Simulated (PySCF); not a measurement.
Single-point calculation of SiH2Br2

SiH2Br2, SMILES Br[SiH2]Br, computed with B3LYP/6-31G*, RKS (PySCF 2.14.0).

The geometry comes from this level: PBE0-D4/def2-TZVP.

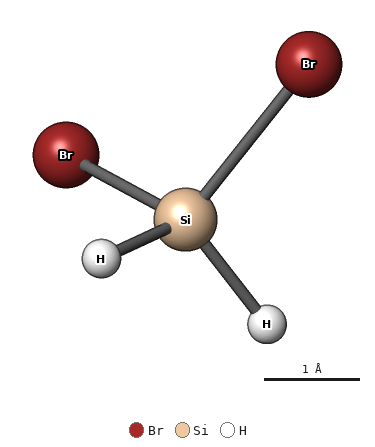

Fig. 1: The structure as given in the input (ball-and-stick view, seen at a tilt).

## The input (job.py)
```python
from pyscf import gto, dft

molecule = gto.M(
    atom='''
Br  -1.672690  -1.239290   0.362310
Si   0.158230  -0.046290   0.054680
Br  -0.295570   1.814160  -1.042010
H    1.103430  -0.843230  -0.751710
H    0.706590   0.314640   1.376730
''',
    max_memory=1860,
    charge=0,
    basis='6-31g*',
    verbose=4,
    spin=0,
)

mf = dft.RKS(molecule)
mf.xc = 'b3lyp'
mf.grids.level = 5
mf.conv_tol = 1e-10
mf.kernel()
if not mf.converged:
    mf = mf.newton().run(mf.mo_coeff, mf.mo_occ)

energy = mf.e_tot
print('E(%s) = %.9f' % ('B3LYP', energy))
```

Machine: 1 thread of Arm Neoverse V1, 24 GiB of memory available, shared host.

Launch command:
```bash
OMP_NUM_THREADS=1 python job.py
```

## The program's output
```
PySCF version 2.14.0

[INPUT] num. atoms = 5
[INPUT] num. electrons = 86
[INPUT] charge = 0
[INPUT] spin (= nelec alpha-beta = 2S) = 0
[INPUT] symmetry False subgroup None
[INPUT] Mole.unit = angstrom
[INPUT] Symbol           X                Y                Z      unit          X                Y                Z       unit  Magmom
[INPUT]  1 Br    -1.672690000000  -1.239290000000   0.362310000000 AA   -3.160925991299  -2.341918688912   0.684666672191 Bohr   0.0
[INPUT]  2 Si     0.158230000000  -0.046290000000   0.054680000000 AA    0.299011364690  -0.087475422306   0.103330224491 Bohr   0.0
[INPUT]  3 Br    -0.295570000000   1.814160000000  -1.042010000000 AA   -0.558546350638   3.428265546141  -1.969113519058 Bohr   0.0
[INPUT]  4 H      1.103430000000  -0.843230000000  -0.751710000000 AA    2.085180497629  -1.593473760017  -1.420526025097 Bohr   0.0
[INPUT]  5 H      0.706590000000   0.314640000000   1.376730000000 AA    1.335261582356   0.594583427833   2.601642647472 Bohr   0.0

nuclear repulsion = 448.279263033008
number of shells = 36
number of NR pGTOs = 249
number of NR cGTOs = 86
basis = 6-31g*
ecp = {}

******** <class 'pyscf.dft.rks.RKS'> ********
method = RKS
initial guess = minao
damping factor = 0
level_shift factor = 0
DIIS = <class 'pyscf.scf.diis.CDIIS'>
diis_start_cycle = 1
diis_space = 8
diis_damp = 0
SCF conv_tol = 1e-10
SCF conv_tol_grad = None
SCF max_cycles = 50
direct_scf = True
direct_scf_tol = 1e-13
XC library pyscf.dft.libxc version 7.0.0
    S. Lehtola, C. Steigemann, M. J.T. Oliveira, and M. A.L. Marques.,  SoftwareX 7, 1–5 (2018)
XC functionals = b3lyp
    P. J. Stephens, F. J. Devlin, C. F. Chabalowski, and M. J. Frisch.,  J. Phys. Chem. 98, 11623 (1994)
radial grids:
    Treutler-Ahlrichs [JCP 102, 346 (1995); DOI:10.1063/1.469408] (M4) radial grids

becke partition: Becke, JCP 88, 2547 (1988); DOI:10.1063/1.454033
pruning grids: <function nwchem_prune>
grids dens level: 5
symmetrized grids: False
atomic radii adjust function: <function treutler_atomic_radii_adjust>
small_rho_cutoff = 0
Set gradient conv threshold to 1e-05
Initial guess from minao.
tot grids = 180104
init E= -5436.58873258984
  HOMO = -0.321254212822939  LUMO = -0.0515900883177949  gap/eV = 7.33793
cycle= 1 E= -5438.50423821154  delta_E= -1.92  |g|= 0.273  |ddm|= 2.15
  HOMO = -0.289396745369058  LUMO = -0.0486254257058567  gap/eV = 6.55172
cycle= 2 E= -5438.49193485476  delta_E= 0.0123  |g|= 0.317  |ddm|= 0.88
  HOMO = -0.30395795497358  LUMO = -0.0292978422340724  gap/eV = 7.47388
cycle= 3 E= -5438.52721744539  delta_E= -0.0353  |g|= 0.0556  |ddm|= 0.524
  HOMO = -0.305644991758474  LUMO = -0.0317005107992845  gap/eV = 7.45441
cycle= 4 E= -5438.52768543203  delta_E= -0.000468  |g|= 0.00301  |ddm|= 0.0423
  HOMO = -0.305743046196785  LUMO = -0.0317597961330742  gap/eV = 7.45546
cycle= 5 E= -5438.5276872934  delta_E= -1.86e-06  |g|= 0.000733  |ddm|= 0.00487
  HOMO = -0.305687621188751  LUMO = -0.031688267788673  gap/eV = 7.45590
cycle= 6 E= -5438.52768743281  delta_E= -1.39e-07  |g|= 0.000164  |ddm|= 0.00134
  HOMO = -0.305702151084674  LUMO = -0.031694096087751  gap/eV = 7.45614
cycle= 7 E= -5438.52768743956  delta_E= -6.74e-09  |g|= 2.54e-05  |ddm|= 0.000226
  HOMO = -0.305696440013175  LUMO = -0.0316918816430647  gap/eV = 7.45604
cycle= 8 E= -5438.52768743981  delta_E= -2.55e-10  |g|= 6.6e-06  |ddm|= 5.8e-05
  HOMO = -0.305697801588035  LUMO = -0.0316931876617037  gap/eV = 7.45605
cycle= 9 E= -5438.52768743984  delta_E= -2.18e-11  |g|= 1.51e-06  |ddm|= 1.26e-05
  HOMO = -0.305697539599686  LUMO = -0.0316930748714936  gap/eV = 7.45604
```

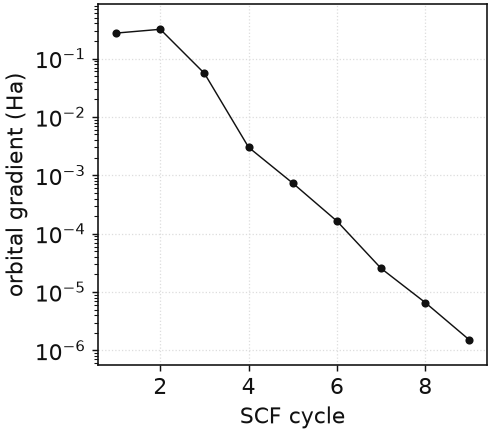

Fig. 2: Convergence of the self-consistent field: orbital gradient against the SCF cycle. The residual falls almost steadily, with no more than small rises.

```
Extra cycle  E= -5438.52768743984  delta_E= -4.55e-12  |g|= 1.36e-06  |ddm|= 3.69e-06
converged SCF energy = -5438.52768743984
E(B3LYP) = -5438.527687440
```

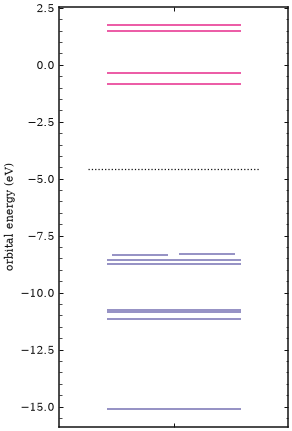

Fig. 3: Orbital energies near the frontier; the dotted line parts filled from empty levels, and levels within 0.02 eV of each other stand side by side. Highest filled −8.32 eV, lowest empty −0.86 eV, 7.46 eV apart.

## Key numbers

```csv
quantity,value
outcome,converged
total energy,−5438.527687 hartree
basis functions,86
HOMO,−8.32 eV
LUMO,−0.86 eV
dipole moment,1.40 D
wall time,16 s
peak memory,0.46 GiB
```
